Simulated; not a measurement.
# InAgP2S6(010) slab (80 atoms): geometry optimisation, part 2 of 3

Aim: bring InAgP2S6(010) slab (80 atoms) to a nearby minimum of the energy and see what moves.

Kohn-Sham DFT, PBE, PAW (set soft_2), plane waves.

The cell: 8 In, 8 Ag, 16 P and 48 S. Sampling is at Γ alone, for a cell whose shortest periodic width is 12 Å.

So far. Step 2 (Single point at the start): Neighbours are counted within 2.58 Å (S-P), 3.23 Å (S-Ag), 3.18 Å (S-In), 2.42 Å (P-P).

## Step 3: Relaxation

With the cell held, the atoms are moved downhill towards a nearby minimum.

File input.yaml:

```yaml
crystal:
  lattice:
    - [12.364, 0.0, 0.0]
    - [0.0, 12.957, 0.0]
    - [0.0, 0.0, 23.17475]
  atoms:
    [... the 80 atom lines of step 2 ...]
kpoints:
  mp_grid: { grid: [1, 1, 1] }
hamiltonian:
  xc: pbe
scf:
  occupations: { method: gaussian, width: 0.05 }
output:
  forces: true
relax:
  f_tol: 0.05
  max_steps: 136
  constraints:
    - { sites: [0, 1, 2, 6, 7, 8, 9, 12, 13, 15, 16, 17, 19, 40, 41, 42, 46, 47, 48, 49, 52, 53, 55, 56, 57, 59], fix: xyz }
```

Command:

```console
$ dft run input.yaml --threads 4 --pin off --max-ram 8192MiB --backend cpu --events-out ev --progress --plain --runs-dir out
```

Numbers of over 12 decimals in the logs are rounded to 6 here.

Output:

```text
[...]
Crystal: 80 atoms, lattice volume = 3712.603 Å³
Basis set: ecut = 420 eV, 72567 PW (Γ), exchange–correlation on 180×180×320 points (8 copies of the dense FFT grid, shifted against one another)
Bands: 392, of which v1, the nominal top of the filled ones, is band 312 counted from 1 (311 counted from 0)
Symmetry: 1 space group operations
[...]
k-points: 1
[...]
SCF iter   1: F=—  HF=-160903.692853 eV  |F-HF|=—  |Δ(HF+E_count)|=         —  Δρ=5.07e-3  dr2=6.44e0  ethr=1.77e-3  ⟨swp⟩=8.0  Hψ=2003  notcnv=0  defer=35
[...]
SCF iter  15: F=-160903.334934 eV  HF=-160903.334955 eV  |F-HF|=2.11e-5  |Δ(HF+E_count)|=   1.02e-5  Δρ=2.18e-5  dr2=3.73e-5  ethr=1.00e-8  ⟨swp⟩=4.0  Hψ=1038  notcnv=0
SCF 1 converged in 15 iterations: F = -160903.334934 eV  dr2 = 3.73e-5
[...]
relax step   1: F+E_penalty+E_count = -160903.33493383 eV  Δ(F+E_penalty+E_count) = +0.000e0 eV  max|allowed force component| = 3.190e0 eV/Å  Δτ_max = 0.0000 Å  (15 SCF iters, dr2 threshold 6.25e-5 eV, accepted)
[...]
relax step   2: F+E_penalty+E_count = -160906.03477922 eV  Δ(F+E_penalty+E_count) = -2.700e0 eV  max|allowed force component| = 1.137e0 eV/Å  Δτ_max = 0.1926 Å  (12 SCF iters, dr2 threshold 1.00e-4 eV, accepted)
[...]
relax step   3: F+E_penalty+E_count = -160906.63595727 eV  Δ(F+E_penalty+E_count) = -6.012e-1 eV  max|allowed force component| = 5.001e-1 eV/Å  Δτ_max = 0.2000 Å  (12 SCF iters, dr2 threshold 8.08e-5 eV, accepted)
relax step   4: F+E_penalty+E_count = -160906.81077117 eV  Δ(F+E_penalty+E_count) = -1.748e-1 eV  max|allowed force component| = 1.809e-1 eV/Å  Δτ_max = 0.1252 Å  (14 SCF iters, dr2 threshold 3.18e-5 eV, accepted)
relax step   5: F+E_penalty+E_count = -160906.90294205 eV  Δ(F+E_penalty+E_count) = -9.217e-2 eV  max|allowed force component| = 2.502e-1 eV/Å  Δτ_max = 0.2000 Å  (13 SCF iters, dr2 threshold 4.28e-6 eV, accepted)
relax step   6: F+E_penalty+E_count = -160906.95060210 eV  Δ(F+E_penalty+E_count) = -4.766e-2 eV  max|allowed force component| = 1.591e-1 eV/Å  Δτ_max = 0.0730 Å  (10 SCF iters, dr2 threshold 8.19e-6 eV, accepted)
relax step   7: F+E_penalty+E_count = -160906.95863104 eV  Δ(F+E_penalty+E_count) = -8.029e-3 eV  max|allowed force component| = 7.954e-2 eV/Å  Δτ_max = 0.0263 Å  (8 SCF iters, dr2 threshold 1.02e-5 eV, accepted)
[...]
relax step   8: F+E_penalty+E_count = -160906.96031165 eV  Δ(F+E_penalty+E_count) = -1.681e-3 eV  max|allowed force component| = 2.792e-2 eV/Å  Δτ_max = 0.0485 Å  (13 SCF iters, accepted)
SCF converged after 13 iterations
Free energy (F): -160906.960312 eV
[...]
Internal energy: -160906.862736 eV  (E = F + TS)
E sigma→0 (E₀):  -160906.911524 eV
Entropy (-TS):   -0.097576 eV (-1.220 meV/atom)
Fermi energy:    -0.007492 eV
[...]
--- Forces (eV/Å), atoms counted from 1 ---
  atom   1  In     0.12275469    -0.04648473     0.30165692
  atom   2  In     0.35420772     0.24851933     0.73508174
  atom   3  Ag     0.00531498    -0.09746678    -1.17250230
  atom   4  Ag     0.00346641    -0.00881220     0.00239121
  atom   5  P      0.00167063    -0.00115537     0.00045183
  atom   6  P      0.00162396    -0.00060844    -0.00445107
  atom   7  P     -1.10284672    -0.61924879     0.76672466
  atom   8  P      1.82071994     0.59535468    -0.82900807
  atom   9  S      0.27240049     0.63074767     0.40430644
  atom  10  S      0.54243316    -1.57719281     0.23437428
  atom  11  S      0.00273099     0.00297507    -0.00029718
  atom  12  S      0.00274308     0.00422621     0.00344431
  atom  13  S      0.14203893    -0.13170506     0.40520361
  atom  14  S     -0.48230613     1.65702219     0.16482881
[...]
atom  79  S      0.00351532    -0.00329832    -0.00095077
  atom  80  S     -0.00059925     0.00708414    -0.00063492
  max |Σ_I F_I| component: 4.71e-5 eV/Å
--- Relaxed structure (8 steps of the walk, 8 accepted, 0 SCFs on fresh bases) ---
  F+E_penalty+E_count = -160906.96031165 eV   max|allowed force component| = 2.792e-2 eV/Å
  atoms:
    - { symbol: In, position: [0.4867, 0.750100, 0.30946] }
    - { symbol: In, position: [0.47833, 0.248130, 0.308390] }
    - { symbol: Ag, position: [0.23684, 0.754510, 0.387190] }
    - { symbol: Ag, position: [0.492006, 0.246854, 0.463912] }
[...]
- { symbol: S, position: [0.578277, 0.372819, 0.548967] }
```

Elapsed: 4.4 min, on 4 threads of Arm Neoverse V2, shared host; peak memory 4.3 GiB.

Relaxation path:

| step | energy less that of the first step (eV) | largest force component, free atoms (eV/Å) |
| --- | --- | --- |
| 1 | 0.0000 | 3.1898 |
| 2 | -2.6998 | 1.1372 |
| 3 | -3.3010 | 0.5001 |
| 4 | -3.4758 | 0.1809 |
| 5 | -3.5680 | 0.2502 |
| 6 | -3.6157 | 0.1591 |
| 7 | -3.6237 | 0.0795 |
| 8 | -3.6254 | 0.0279 |

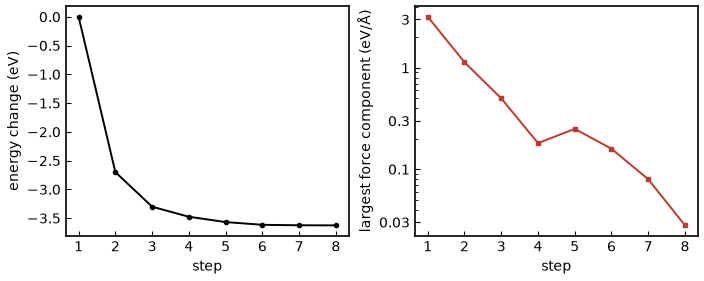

Energy and largest force along the relaxation.

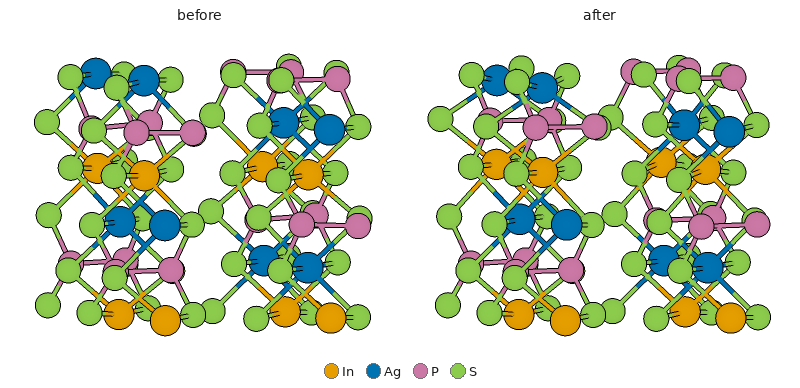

The structure before and after the relaxation, drawn at the same scale.

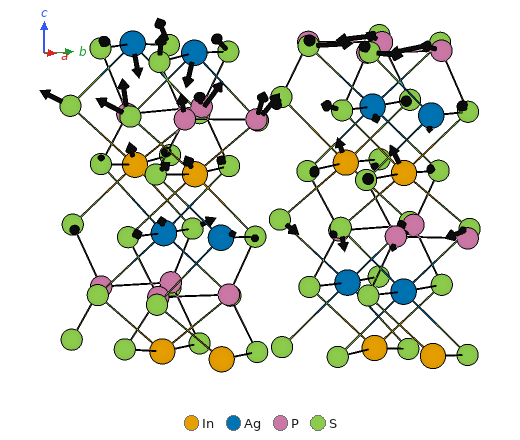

Displacements in the relaxation, exaggerated; the longest in the cell stands for 0.47 Å.

The atoms that moved most (Å):

| atom | dx | dy | dz | length |
| --- | --- | --- | --- | --- |
| S71 | -0.170 | -0.426 | -0.096 | 0.469 |
| S32 | 0.266 | 0.328 | 0.029 | 0.424 |
| S79 | 0.310 | -0.221 | 0.156 | 0.411 |
| S31 | -0.209 | -0.331 | -0.050 | 0.395 |
| S39 | 0.217 | -0.163 | 0.241 | 0.363 |
| S38 | 0.167 | 0.157 | 0.277 | 0.359 |
| P68 | 0.255 | -0.003 | 0.247 | 0.355 |
| S77 | -0.182 | -0.250 | 0.149 | 0.343 |

The relaxation changed the energy by -45.3 meV/atom, and atoms moved by 0.20 Å r.m.s., 0.47 Å at most.

## Step 4: Structure statistics after relaxation

Bonds before and after, by the cutoffs listed below:

```
pair  bonds before  bonds after  mean before (Å)  mean after (Å)  spread before (Å)  spread after (Å)
 S-P            44           44            2.033           2.044              0.067             0.033
S-Ag            44           44            2.763           2.709              0.061             0.138
S-In            40           40            2.647           2.679              0.065             0.090
 P-P             8            8            2.245           2.238              0.047             0.037
```

Normalised to the volume that the atoms fill. Pair distribution functions g(r), in bins of 0.2 Å:

```
r (Å)  total   S-S   S-P  S-Ag  S-In   P-P   P-Ag
 1.90   0.29  0.00  1.19  0.00  0.00  0.00   0.00
 2.10   2.16  0.00  8.61  0.00  0.00  2.35   0.00
 2.30   0.27  0.00  0.00  0.00  0.00  6.65   0.00
 2.50   0.83  0.00  0.00  3.79  3.10  0.00   0.00
 2.70   1.39  0.00  0.00  5.25  6.36  0.00   0.00
 2.90   0.35  0.00  0.00  2.02  0.93  0.00   0.00
 3.10   0.09  0.06  0.00  0.20  0.00  0.00   0.00
 3.30   0.81  1.11  1.72  0.00  0.00  0.00   0.00
 3.50   1.37  2.00  1.80  0.00  0.00  0.00   1.88
 3.70   2.25  3.83  0.00  0.00  0.00  0.00  10.62
 3.90   1.47  2.96  0.00  0.00  0.00  0.00   3.67
 4.10   0.48  0.60  0.81  0.56  0.00  0.00   0.00
 4.30   1.08  0.17  2.51  1.89  1.60  0.00   0.00
 4.50   0.55  0.06  0.88  1.13  1.48  0.00   0.00
 4.70   0.08  0.00  0.00  0.00  0.69  0.00   0.00
 4.90   0.13  0.05  0.23  0.45  0.00  0.00   0.00
 5.10   0.82  1.18  0.50  1.21  1.07  0.00   0.00
 5.30   0.95  0.84  0.95  1.00  1.60  0.00   2.72
 5.50   1.00  0.37  1.75  1.66  1.11  2.58   0.38
 5.70   0.62  0.04  0.67  2.00  1.38  1.03   0.00
 5.90   0.36  0.18  0.37  0.37  1.11  0.00   0.00
 6.10   0.90  1.50  0.65  0.05  0.10  2.19   0.00
 6.30   1.23  1.30  1.46  0.70  1.07  2.54   0.00
 6.50   1.30  1.86  0.75  0.93  0.71  1.46   0.00
 6.70   0.42  0.43  0.71  0.00  0.04  1.98   0.00
 6.90   0.21  0.17  0.27  0.04  0.12  0.47   0.35
 7.10   0.59  0.68  0.46  0.62  0.48  0.22   0.76
 7.30   1.28  1.16  0.93  1.22  1.18  1.57   1.27
```

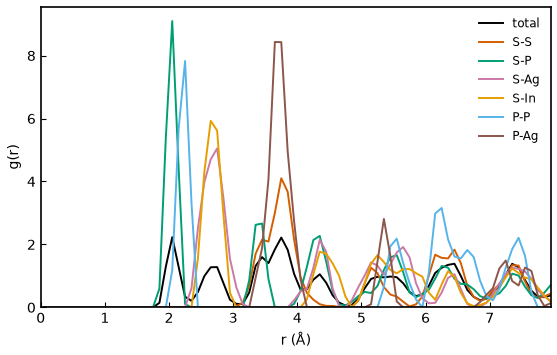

Pair distribution functions, lightly smoothed.

Bonds by pair of elements; cutoffs follow the first minimum of g(r), held within bounds set by covalent radii, and pairs that aren't listed don't count as bonded:

```csv
pair A-B,cutoff (Å),bonds,mean length (Å),spread (Å),shortest (Å),B about A,A about B
S-P,2.48,44,2.04,0.033,1.96,0.917,2.75
S-Ag,3.33,44,2.71,0.138,2.47,0.917,5.5
S-In,3.23,40,2.68,0.09,2.55,0.833,5
P-P,2.42,8,2.24,0.037,2.17,1,1
```

How many atoms have how many bonded neighbours:

| element | mean | 2 | 3 | 4 | 6 |
| --- | --- | --- | --- | --- | --- |
| Ag | 5.5 | 0 | 0 | 2 | 6 |
| In | 5 | 0 | 0 | 4 | 4 |
| P | 3.75 | 0 | 4 | 12 | 0 |
| S | 2.67 | 16 | 32 | 0 | 0 |

Bond angles, per cent of each kind in bins of 5°:

```csv
angle (°),S-Ag-S,S-In-S,P-P-S,Ag-S-P,S-P-S
75–80,1.0,0.0,0.0,0.0,0.0
80–85,6.9,25.0,0.0,0.0,0.0
85–90,27.5,23.8,0.0,0.0,0.0
90–95,33.3,9.5,0.0,0.0,0.0
95–100,9.8,10.7,0.0,17.5,0.0
100–105,0.0,4.8,45.5,60.0,0.0
105–110,0.0,7.1,52.3,22.5,17.5
110–115,2.0,0.0,2.3,0.0,60.0
115–120,0.0,0.0,0.0,0.0,22.5
120–125,0.0,0.0,0.0,0.0,0.0
125–130,0.0,0.0,0.0,0.0,0.0
130–135,0.0,0.0,0.0,0.0,0.0
135–140,0.0,0.0,0.0,0.0,0.0
140–145,0.0,0.0,0.0,0.0,0.0
145–150,0.0,0.0,0.0,0.0,0.0
150–155,0.0,0.0,0.0,0.0,0.0
155–160,0.0,0.0,0.0,0.0,0.0
160–165,1.0,0.0,0.0,0.0,0.0
165–170,1.0,9.5,0.0,0.0,0.0
170–175,5.9,7.1,0.0,0.0,0.0
175–180,11.8,2.4,0.0,0.0,0.0
```

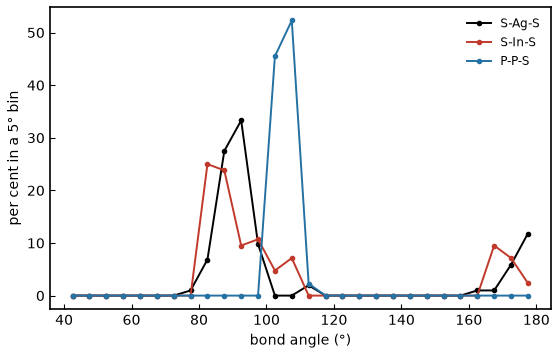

Distributions of the most common bond angles.

Bond angles (no mean is given where the spread exceeds 20°):

| angle | count | mean (°) | spread (°) |
| --- | --- | --- | --- |
| S-Ag-S | 102 | - | - |
| S-In-S | 84 | - | - |
| P-P-S | 44 | 106 | 1.8 |
| Ag-S-P | 40 | 102 | 3 |
| S-P-S | 40 | 113 | 2.9 |

Bond length by coordination (bonds to H left out):

```csv
element,coordination,atoms,mean bond length (Å)
Ag,4,2,2.62
Ag,6,6,2.73
In,4,4,2.65
In,6,4,2.70
P,3,4,2.13
P,4,12,2.09
S,2,16,2.40
S,3,32,2.50
```

First main peaks of g(r), for some of the pairs, lie near 2.04 Å (S-P), 2.72 Å (S-Ag), 2.66 Å (S-In), 2.22 Å (P-P) and 3.71 Å (P-Ag). By these cutoffs 75 % of Ag atoms have 6, 50 % of In atoms have 4 and as many 6, 75 % of P atoms have 4 and 67 % of S atoms have 3 bonded neighbours.

[end of part 2 of 3]

[Logs are printed without paths, hosts, clocks, repeated set-up lines and the standing remarks that a program may print on its own settings, such as how far it seeks lower states.]

[Hosts, paths, dates, database ids (printed as entryN), source tags and the programs' standing remarks are cut or masked in the printed files.]
